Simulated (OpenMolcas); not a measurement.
Run report: Ag⁺, multiconfigurational calculation

Ag⁺. Computed at this level: state-averaged SS-CASPT2, IPEA shift 0.15, imaginary shift 0.05 hartree, active space 10 electrons in the shells 4d 5s, basis ANO-R1, X2C scalar Hamiltonian, spin-orbit coupling by RASSI with atomic mean-field integrals (OpenMolcas).

## Summary

- outcome: converged
- lowest level: 4d¹⁰ ¹S₀
- first excited level: 4d⁹ 5s ³D₃, 44,799 cm⁻¹ (measured: 39,168)
- energy of the lowest spin-free term: −5312.93509 hartree
- energy of the lowest spin-orbit level: −5312.93509 hartree
- CASPT2 correlation energy: −0.3379 hartree
- largest spread among components of a term: 6.9 cm⁻¹
- lowest reference weight: 0.924
- hardware: 1 CPU thread, shared host
- wall time: 0.78 s

## Notes

Caveats: single d shell misplaces d against s configurations; only configurations of the active space are included.

## Input
```
&GATEWAY
Coord
1

Ag 0.0 0.0 0.0
Basis=ANO-R1
Group=XYZ
NoMove
AngMom=0.0 0.0 0.0
AMFI
&SEWARD
&RASSCF
FileOrb=start.orb
Symmetry=1
Spin=3
nActEl=10 0 0
Inactive=9 9
Ras2=6 0
CIRoot=5 5 1
SDav=15
CIMx=300
Iter=120 100
PrWF=0.3
OrbListing=Nothing
MaxOrb=0
Atom
>>> COPY $Project.JobIph JOB001
&RASSCF
FileOrb=start.orb
Symmetry=1
Spin=1
nActEl=10 0 0
Inactive=9 9
Ras2=6 0
CIRoot=21 21 1
SDav=21
CIMx=300
Iter=120 100
PrWF=0.3
OrbListing=Nothing
MaxOrb=0
Atom
CIOnly
>>> COPY $Project.JobIph JOB002
&RASSI
NrOfJobIphs=2 5 6
1 2 3 4 5
1 2 3 4 5 6
IphNames
JOB001
JOB002
EJob
SpinOrbit
DIPRint=1.0
SOCoupling=1000.0
Subsets=2
MEES
Property=10
'ANGMOM' 1 'ANGMOM' 2 'ANGMOM' 3 'MLTPL  1' 1 'MLTPL  1' 2 'MLTPL  1' 3
'AMFI' 1 'AMFI' 2 'AMFI' 3 'MLTPL  2' 6
SOProperty=3
'ANGMOM' 1 'ANGMOM' 2 'ANGMOM' 3
>>> COPY JOB001 $Project.JobIph
&CASPT2
Multistate=5 1 2 3 4 5
NoMult
Frozen=9 9
IPEA=0.15
Imaginary=0.05
MaxIter=60
WThr=0.0 0.3 0.05
PrWF=0.5
NoMix
>>> COPY JOB002 $Project.JobIph
&CASPT2
Multistate=6 1 2 3 4 5 6
NoMult
Frozen=9 9
IPEA=0.15
Imaginary=0.05
MaxIter=60
WThr=0.0 0.3 0.05
PrWF=0.5
NoMix
```

The file start.orb holds starting orbitals from an earlier step. A driver script formed the levels outside the program, from RASSI's spin-orbit matrix and the CASPT2 energies (for multi-state variants, the effective Hamiltonian), averaged over the components of each term or state. The log and the time are those of the CASPT2 step.

Command:
```bash
OMP_NUM_THREADS=1 MOLCAS_MEM=2252 MOLCAS_PROJECT=a pymolcas a.inp > a.log  # once for each step of the input, in one work folder
```

## The program's output (extracts)
```
--- CASPT2 ---
Orbital specifications:
      -----------------------

      Symmetry species                           1   2
                                                ag  au
      Frozen orbitals                            9   9
      Inactive orbitals                          0   0
      Active orbitals                            6   0
      Secondary orbitals                         6  10
      Deleted orbitals                           0   0
      Number of basis functions                 21  19
Type of calculation                        SS-CASPT2
      Fock operator                              state-specific
      IPEA shift                                 0.15
      Real shift                                 0.00
      Imaginary shift                            0.05
      The input orbitals will be transformed to quasi-canonical
Reference energy:       -5312.4638144571
      E2 (Non-variational):      -0.2589971062
      Shift correction:          -0.0000387791
      E2 (Variational):          -0.2590358853
      Total energy:           -5312.7228503424
      Residual norm:              0.0000002461
      Reference weight:           0.94348
      Contributions to the CASPT2 correlation energy
      Active & Virtual Only:         -0.2589971062
      One Inactive Excited:           0.0000000000
      Two Inactive Excited:           0.0000000000
Reference energy:       -5312.4638144571
      E2 (Non-variational):      -0.2589912740
      Shift correction:          -0.0000387360
      E2 (Variational):          -0.2590300100
      Total energy:           -5312.7228444671
      Residual norm:              0.0000002426
      Reference weight:           0.94349
      Contributions to the CASPT2 correlation energy
      Active & Virtual Only:         -0.2589912740
      One Inactive Excited:           0.0000000000
      Two Inactive Excited:           0.0000000000
::    CASPT2 Root  1     Total energy:  -5312.72285034
::    CASPT2 Root  2     Total energy:  -5312.72284447
::    CASPT2 Root  3     Total energy:  -5312.72282117
::    CASPT2 Root  4     Total energy:  -5312.72284313
::    CASPT2 Root  5     Total energy:  -5312.72284865
--- CASPT2 ---
Orbital specifications:
      -----------------------

      Symmetry species                           1   2
                                                ag  au
      Frozen orbitals                            9   9
      Inactive orbitals                          0   0
      Active orbitals                            6   0
      Secondary orbitals                         6  10
      Deleted orbitals                           0   0
      Number of basis functions                 21  19
Type of calculation                        SS-CASPT2
      Fock operator                              state-specific
      IPEA shift                                 0.15
      Real shift                                 0.00
      Imaginary shift                            0.05
      The input orbitals will be transformed to quasi-canonical
Reference energy:       -5312.5971448726
      E2 (Non-variational):      -0.3378790502
      Shift correction:          -0.0000642891
      E2 (Variational):          -0.3379433393
      Total energy:           -5312.9350882119
      Residual norm:              0.0000003484
      Reference weight:           0.92392
      Contributions to the CASPT2 correlation energy
      Active & Virtual Only:         -0.3378790502
      One Inactive Excited:           0.0000000000
      Two Inactive Excited:           0.0000000000
Reference energy:       -5312.4413427493
      E2 (Non-variational):      -0.2626900853
      Shift correction:          -0.0000460205
      E2 (Variational):          -0.2627361058
      Total energy:           -5312.7040788551
      Residual norm:              0.0000001582
      Reference weight:           0.94084
      Contributions to the CASPT2 correlation energy
      Active & Virtual Only:         -0.2626900853
      One Inactive Excited:           0.0000000000
      Two Inactive Excited:           0.0000000000
::    CASPT2 Root  1     Total energy:  -5312.93508821
::    CASPT2 Root  2     Total energy:  -5312.70407886
::    CASPT2 Root  3     Total energy:  -5312.70409384
::    CASPT2 Root  4     Total energy:  -5312.70406241
::    CASPT2 Root  5     Total energy:  -5312.70408135
::    CASPT2 Root  6     Total energy:  -5312.70406264
```

## Spin-orbit levels, grouped by J and assigned

```tsv
Configuration	Level	E (eV)	LS purity (%)	Landé g
4d¹⁰	¹S₀	0	100	–
4d⁹ 5s	³D₃	5.554	100	1.334
4d⁹ 5s	³D₂	5.750	80	1.133
4d⁹ 5s	³D₁	6.107	100	0.499
4d⁹ 5s	¹D₂	6.422	80	1.034
```

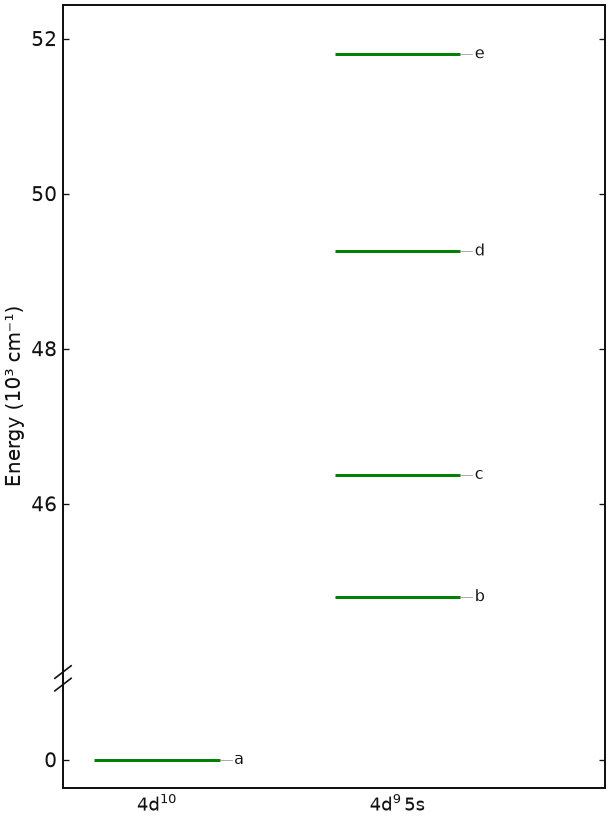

Fig. 1: The lowest computed levels of Ag⁺, 5 of them lettered. a: 4d¹⁰ ¹S₀ at 0; b: 4d⁹ 5s ³D₃ at 44,800 cm⁻¹; c: 4d⁹ 5s ³D₂ at 46,400 cm⁻¹; d: 4d⁹ 5s ³D₁ at 49,300 cm⁻¹; e: 4d⁹ 5s ¹D₂ at 51,800 cm⁻¹.

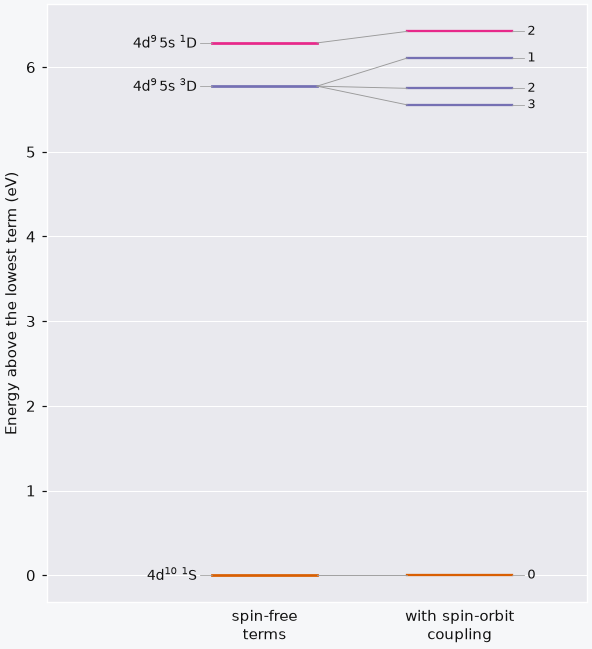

Fig. 2: Terms of Ag⁺ without and with spin-orbit coupling; numbers at the right are J. 4d¹⁰ ¹S (at 0) gives the one level J = 0; 4d⁹ 5s ³D (at 5.78 eV) splits over 0.553 eV into J = 3, 2, 1 from the bottom up (inverted); 4d⁹ 5s ¹D (at 6.29 eV) gives the one level J = 2. The ground level lies 0 below the lowest term.
